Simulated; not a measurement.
# V_S-Sb_Al in SrAl2S4 (Cccm), charge +3, part 2 of 2

One charge state (+3) of a complex in SrAl2S4 (Cccm), run in a cell of 56 host atoms with 1 site emptied and Sb put on another atom's site.

Plane-wave PAW DFT, PBEsol; relaxation and single points of a defect supercell at fixed charge in a uniform background.

So far: The starting structure; Relaxing the atoms, PBEsol.

## Step 2: Relaxing the atoms, PBEsol (continued)

Level of this step: plane-wave PAW DFT, PBEsol; relaxation of all atoms of a defect supercell at fixed charge in a uniform background.

Step by step:

```csv
step,energy less that of the first step (eV),largest force component (eV/Å)
1,0.0000,4.0185
2,-1.8294,1.0741
3,-2.5078,0.7913
4,-2.7111,0.5594
5,-2.8322,0.3940
6,-2.9316,0.3407
7,-3.0302,0.2904
8,-3.0984,0.1145
9,-2.9785,0.3158
10,-3.1026,0.1385
11,-3.1091,0.0282
12,-3.1091,0.0281
```

Relaxation step 9 was tried and not accepted.

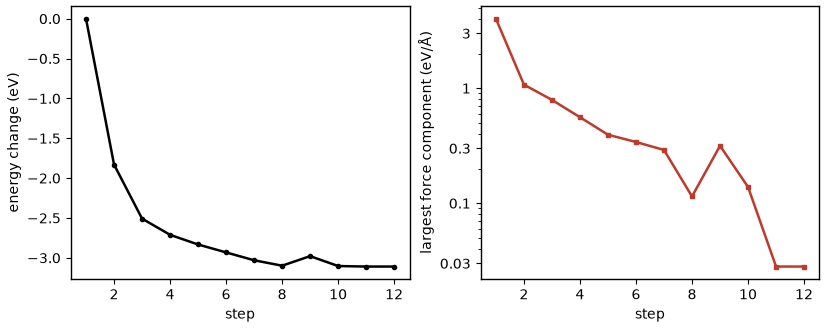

Energy and largest force along the relaxation.

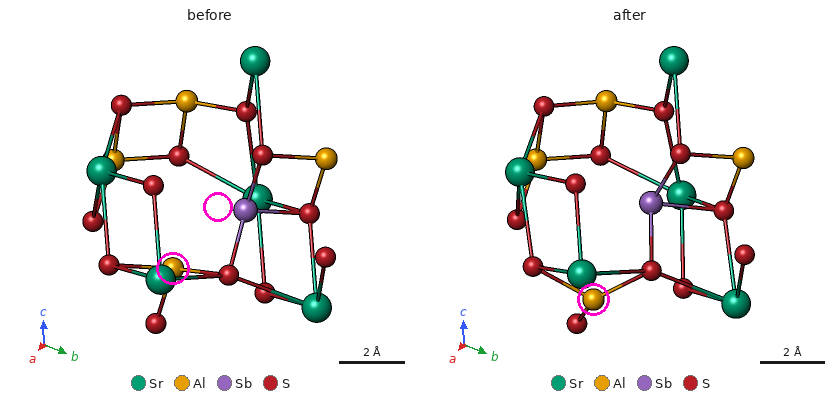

Before and after: the atoms that start within 5 Å of the centre. Al12, which moves most, is ringed if it is among them. A ring with no atom in it marks the empty centre.

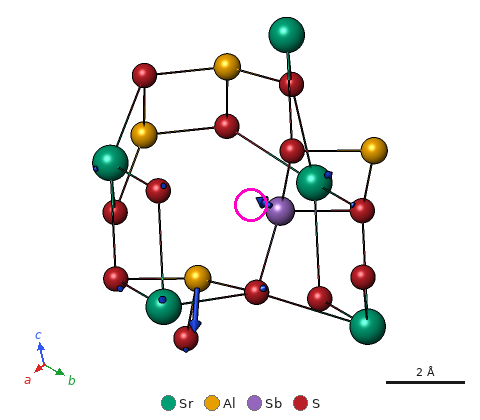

Displacements in the relaxation from the typed sites near the centre, scaled, the mean shift taken out; the longest in the cell stands for 1.26 Å. A ring marks the centre wherever it is empty.

The atoms that moved most (Å, from the sites as typed, ahead of the random displacement, the mean shift of all atoms taken out):

```csv
atom,dx,dy,dz,length
Al12,-0.514,-0.031,1.146,1.256
Sb14,-0.264,0.130,-0.432,0.523
Sr6,0.161,-0.142,-0.102,0.238
Sr4,0.083,0.159,0.055,0.188
S48,0.139,0.066,0.073,0.170
S28,-0.001,-0.028,0.163,0.165
S43,0.144,-0.034,-0.049,0.156
Sr3,-0.135,-0.064,-0.037,0.154
```

The largest force component ends at 0.0281 eV/Å, within the tolerance of 0.03 eV/Å. The energy fell by 3.11 eV, counted from the randomly displaced start.

The atoms nearest to the centre after the run:

```csv
atom,distance (Å)
Sb14,0.656
S48,2.704
S30,2.791
S25,2.997
Al12,3.378
Sr6,3.481
S49,3.492
S32,3.512
```

## Step 3: Single point on the relaxed structure

This run also reports how far each state near the gap is spread, and the spin density at the nuclei.

qp3_M1.point/input.yaml

```yaml
crystal:
  checkpoint: "../qp3_M1.relax.run"
  host: checkpoint
total_charge: 3
basis:
  ecutwfc: 420
  xc_grid: 2
hamiltonian:
  xc: pbesol
kpoints:
  mp_grid: { grid: [1, 1, 1], shift: [0.25, 0.25, 0.25] }
magnetization:
  spin_polarized: true
  initial_magnetization: 1
  spin_locking: { lock_magnetization: hard }
scf:
  occupations: { method: fixed }
  max_iter: 80
output:
  forces: true
  eigenvalues: true
  charged_corrections:
    epsilon: [5.15, 4.65, 4.64]
    static_epsilon: [9.32, 8.46, 7.92]
    defect_position: [0.40014, 0.519295, 0.855177]
  eigenstates: { localisation: true }
  populations: true
  efg: {}
checkpoint:
  read: "../qp3_M1.relax.run"
  write: "../qp3_M1.point.run"
  compress: false
  write_wavefunctions: false
  write_every: 100000
```

The run is started by

```
$ dft run input.yaml --threads 4 --pin off --max-ram 6594MiB --backend cpu --events-out ev --progress --plain --runs-dir out
```

Numbers of over 12 decimals in the logs are rounded to 6 here.

Output:

```text
[...]
crystal.checkpoint: the structure is that of <dir>, a `relax` run, at its step 12: its result, under pbesol at a charge of 3 e; 55 atoms read, 0 with a starting moment; crystal.structure_sha256 for this input is
Sr, Sb: output.efg is read without spin–orbit coupling, which moves field gradients at and beside such atoms by some per cent and up to a factor of two; PAW files take it under magnetization.noncollinear and magnetization.spin_orbit
[...]
Crystal: 55 atoms, lattice volume = 1277.713 Å³
Basis set: ecut = 420 eV, 24919 PW (Γ), exchange–correlation on 200×162×160 points (8 copies of the dense FFT grid, shifted against one another)
Bands: 217, of which v1, the nominal top of the filled ones, is band 162 counted from 1 (161 counted from 0)
Symmetry: 1 space group operations
[...]
k-points: 1
[...]
Starting moments: Σ|m| = 1 μB on 55 of 55 sites; this step starts from the density that it was given
[...]
SCF iter   1: F=—  HF=-69740.271398 eV  |F-HF|=—  |Δ(HF+E_count)|=         —  Δρ=1.74e-7 (↑1.27e-7 ↓1.74e-7)  dr2=2.12e-9  dr2_m=4.21e-11  M=1.000 μB ∫|m|=1.088 μB  β_m=0.30  ethr=2.08e-12  ⟨swp⟩=3.0  Hψ=1042  notcnv=0
[...]
SCF iter   2: F=-69740.271398 eV  HF=-69740.271398 eV  |F-HF|=2.05e-9  |Δ(HF+E_count)|=  9.75e-10  Δρ=1.17e-7 (↑9.85e-8 ↓1.17e-7)  dr2=1.02e-9  dr2_m=1.38e-11  M=1.000 μB ∫|m|=1.088 μB  ethr=1.00e-12  ⟨swp⟩=1.0  Hψ=442  notcnv=0
SCF 1 converged in 2 iterations: F = -69740.271398 eV  dr2 = 1.02e-9
[...]
SCF converged after 2 iterations
Magnetization: 1.0000 μB (162.0000 up, 161.0000 down)
Absolute magnetization: 1.0859 μB (∫|ρ↑−ρ↓|, with the PAW one-centre terms)
[...]
Per-site moments (μB) at R_I (Å): [(0.000764444, 1.247125), (0.000752184, 1.266151), (0.000830025, 1.236562), [... 52 left out ...]
Free energy (F): -69740.271398 eV
[...]
Internal energy: -69740.271398 eV  (E = F + TS)
E sigma→0 (E₀):  -69740.271398 eV
Fermi energy:    4.348635 (↑ 4.316457, ↓ 4.348635) eV
[...]
--- Forces (eV/Å), atoms counted from 1 ---
  atom   1  Sr    -0.00250240     0.00217059    -0.00082269
  atom   2  Sr     0.00370620     0.00509360     0.00301710
  [... 3 atoms left out ...]
  atom   6  Sr    -0.00085910     0.00295654     0.00854376
  [... 2 atoms left out ...]
  atom   9  Al    -0.00880886     0.00298722    -0.01219036
  [... 2 atoms left out ...]
  atom  12  Al    -0.00357062     0.00590073     0.01685204
  [... 1 atom left out ...]
  atom  14  Sb     0.01556766    -0.02396072     0.01438652
  [... 10 atoms left out ...]
  atom  25  S      0.00971096     0.00089638    -0.00165861
  atom  26  S     -0.02058533    -0.00420030    -0.00815769
  [... 3 atoms left out ...]
  atom  30  S     -0.00782919     0.00417208    -0.00800059
  [... 1 atom left out ...]
  atom  32  S     -0.00876637     0.00737363     0.00443775
  [... 15 atoms left out ...]
  atom  48  S     -0.01427952     0.00432461    -0.01477405
  atom  49  S      0.00366152     0.00989416     0.00014310
  [... 6 atoms left out ...]
  max |Σ_I F_I| component: 1.05e-5 eV/Å
--- PAW observables at the nuclei: V_zz in 10²¹ V/m², potentials from the cell's mean, atoms counted from 1 ---
  [... 10 lines on atoms farther from the defect left out ...]
  atom   6  Sr V_zz =    +4.691111   η = 0.6891   by run symmetry: allowed
            electrostatic potential = -5506.195255 V   contact ρ = 400380.646398 e/Å³   contact ρ_s (e/Å³): all electrons -0.022193, valence -0.021631
  [... 4 lines on atoms farther from the defect left out ...]
  atom   9  Al V_zz =    +1.457826   η = 0.9353   by run symmetry: allowed
[...]
atom  12  Al V_zz =    +4.025938   η = 0.6587   by run symmetry: allowed
[...]
atom  14  Sb V_zz =   -25.269160   η = 0.1913   by run symmetry: allowed
[...]
atom  25  S  V_zz =   +13.811777   η = 0.4463   by run symmetry: allowed
[...]
atom  26  S  V_zz =    -4.055146   η = 0.5249   by run symmetry: allowed
[...]
atom  30  S  V_zz =   +12.786030   η = 0.5776   by run symmetry: allowed
[...]
atom  32  S  V_zz =    -4.678298   η = 0.3180   by run symmetry: allowed
[...]
atom  48  S  V_zz =   +10.702194   η = 0.8383   by run symmetry: allowed
[...]
atom  49  S  V_zz =    -5.827079   η = 0.1969   by run symmetry: allowed
[...]
F Makov-Payne    = n/a  (the rows are of the electrons' constant alone; dft place-levels tells what screens the charge)
[...]
--- Band table (eV) ---
[...]
--- Löwdin populations: 55 sites ---
  site symbol       q [e]    m [muB]
     0     Sr      8.3091    -0.0002
     1     Sr      8.3197    -0.0003
  [... 3 atoms left out ...]
     5     Sr      8.3100    -0.0002
  [... 2 atoms left out ...]
     8     Al      2.4450    -0.0003
  [... 2 atoms left out ...]
    11     Al      2.4738    -0.0003
  [... 1 atom left out ...]
    13     Sb     14.2605     0.0004
  [... 10 atoms left out ...]
    24      S      6.4589     0.0025
    25      S      6.5417     0.0359
  [... 3 atoms left out ...]
    29      S      6.4802     0.0022
  [... 1 atom left out ...]
    31      S      6.5473     0.0309
  [... 15 atoms left out ...]
    47      S      6.4262     0.0021
    48      S      6.5319     0.0166
  [... 6 atoms left out ...]
  spilling = 0.011598 (of n_electrons = 323.000000)
```

Run time: 27 s. Hardware: 4 threads of Arm Neoverse V2, shared host; peak memory 2.9 GiB.

States next to the filling edge at the first k-point, on the run's own zero (eigenstates.tsv). The participation number counts the atoms that a state is spread over, of 55; bands count from 0.

```csv
spin,band,energy (eV),occupation,participation,largest share on,share
down,155,4.037,1.00,26.9,S28,0.09
down,156,4.070,1.00,29.0,S31,0.09
down,157,4.170,1.00,20.3,S45,0.10
down,158,4.250,1.00,27.8,S45,0.09
down,159,4.290,1.00,15.8,S47,0.14
down,160,4.349,1.00,27.1,S51,0.06
down,161,4.388,0.00,25.8,S51,0.06
down,162,7.248,0.00,6.2,Sb14,0.35
down,163,7.464,0.00,6.0,Sb14,0.34
down,164,7.694,0.00,6.4,Sb14,0.35
down,165,8.291,0.00,17.8,Al12,0.14
up,156,4.051,1.00,23.6,S31,0.13
up,157,4.154,1.00,21.6,S45,0.11
up,158,4.223,1.00,29.5,S45,0.08
up,159,4.268,1.00,19.9,S47,0.11
up,160,4.308,1.00,25.0,S47,0.08
up,161,4.316,1.00,24.6,S39,0.06
up,162,7.245,0.00,6.2,Sb14,0.35
up,163,7.462,0.00,6.0,Sb14,0.34
up,164,7.691,0.00,6.4,Sb14,0.35
up,165,8.287,0.00,17.9,Al12,0.14
up,166,8.449,0.00,37.0,Al12,0.06
```

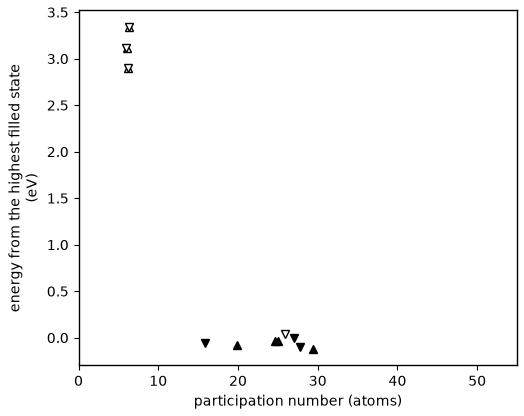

States next to the filling edge at the first k-point: energy against spread. Filled marks are occupied, open marks empty; triangles up and down are the spins.

Under PBEsol at one point at (¼, ¼, ¼), the highest filled state is spin down, spread over 27 of 55 atoms, and the lowest empty one, 0.04 eV above it, is spin down, spread over 26 of 55 atoms.

Löwdin populations of the atoms near the centre, and their excess over far atoms of the same element, which can also hold differences between inequivalent host sites (the log counts sites from 0):

```csv
atom,distance from the centre (Å),electrons,excess
Sb14,0.66,14.260,-
S48,2.70,6.426,-0.099
S30,2.79,6.480,-0.045
S25,3.00,6.459,-0.066
Al12,3.38,2.474,0.044
Sr6,3.48,8.310,0.004
S49,3.49,6.532,0.007
S32,3.51,6.547,0.022
```

The largest moments in the atoms' spheres: S51 0.05, S41 0.04, S34 0.04, S47 0.04, S53 0.04, S37 0.04 μB.

Contact couplings A = (2/3) μ0 ge μB gN μN ρs / (2S h), for each element's most abundant magnetic isotope:

```csv
atom,isotope,distance from the centre (Å),contact spin density (e/Å³),A (MHz)
Sb14,121Sb,0.66,0.104,16.6
Al17,27Al,6.66,-0.0533,-9.2
Al23,27Al,7.18,-0.0478,-8.2
Al22,27Al,7.05,-0.0416,-7.2
Al11,27Al,5.10,-0.0380,-6.6
Al13,27Al,5.61,-0.0375,-6.5
Al20,27Al,7.00,-0.0355,-6.1
Al16,27Al,5.67,-0.0287,-5.0
Al10,27Al,5.49,-0.0277,-4.8
Al24,27Al,6.12,-0.0219,-3.8
```

From the caveats of place-levels on the PBEsol run of this state at one point at (¼, ¼, ¼), each cut to its opening words:

- charge +3 (1 μB): how wide its charge is, is not read beside other atoms or cores, and a band state would take no correction
- charge +3 (1 μB): a band-filling correction moves a carrier to the host's band edge, which changes its energy by -0.698 eV
- charge +3 (1 μB): its displacements don't fall off away from the defect: farther atoms stand 0.052 Å off the host's places
- charge +3 (1 μB): flagged: stability check not made

## Step 4: Results

| Quantity | Value |
| --- | --- |
| charge | +3 |
| total moment | 1.00 μB, locked in the input |
| energy gained in the first finished relaxation of this state as set up | 3.11 eV, from the randomly displaced start |
| largest displacement from the ideal sites | 1.26 Å |
| atoms nearest to the centre | Sb 0.66, S 2.70, S 2.79, S 3.00, Al 3.38, Sr 3.48, S 3.49, S 3.51 Å |
| highest filled state at the first k-point | spin down, spread over 27 of 55 atoms |
| lowest empty state at the first k-point | 0.04 eV above it, spin down, spread over 26 of 55 atoms |
| largest moment in an atom's sphere | 0.05 μB on S51 |

What this shows: At charge +3 the cell relaxes by 3.11 eV from its start (a figure that depends in part on that start) in its first finished relaxation; after the last one (PBEsol) atoms stand up to 1.26 Å from the ideal sites; at the first k-point the highest filled state is spread over 27 of 55 atoms and the lowest empty one lies 0.04 eV above it. place-levels (PBEsol) holds charge +3 at 1 μB, and puts (+3/+2) at 0.00 eV (with band filling) above the valence top, with a gap of 3.80 eV. The energy fell by 3.109 eV from the randomly displaced start; against the sites as typed, Al12 ends farthest off, by 1.26 Å, once the mean shift is taken out. Under PBEsol at one point at (¼, ¼, ¼), the place-levels run that reads this state adds a band-filling term of -0.70 eV, which it does where it finds carriers beyond a band edge of the host. Under PBEsol the spin or a carrier reads as spread out; as far as it is, those hyperfine couplings shrink as the cell grows and aren't those of a centre alone. What this leaves open: one k-point off the zone centre stands for the whole zone; PBEsol makes the gap too small and tends to spread out bound carriers; spin–orbit coupling, which can matter with heavy atoms, is left out.

[Logs are printed without paths, hosts, clocks, repeated set-up lines and the standing remarks that a program may print on its own settings, such as how far it seeks lower states.]

[Hosts, paths, dates, database ids (printed as entryN), source tags and the programs' standing remarks are cut or masked in the printed files.]

[A defect's name tells the site on which it was built; relaxed atoms can leave that site.]

[For some hosts the program warned that the k-mesh of the response run may be too coarse for force constants and the static dielectric constant; such warnings are not shown here.]
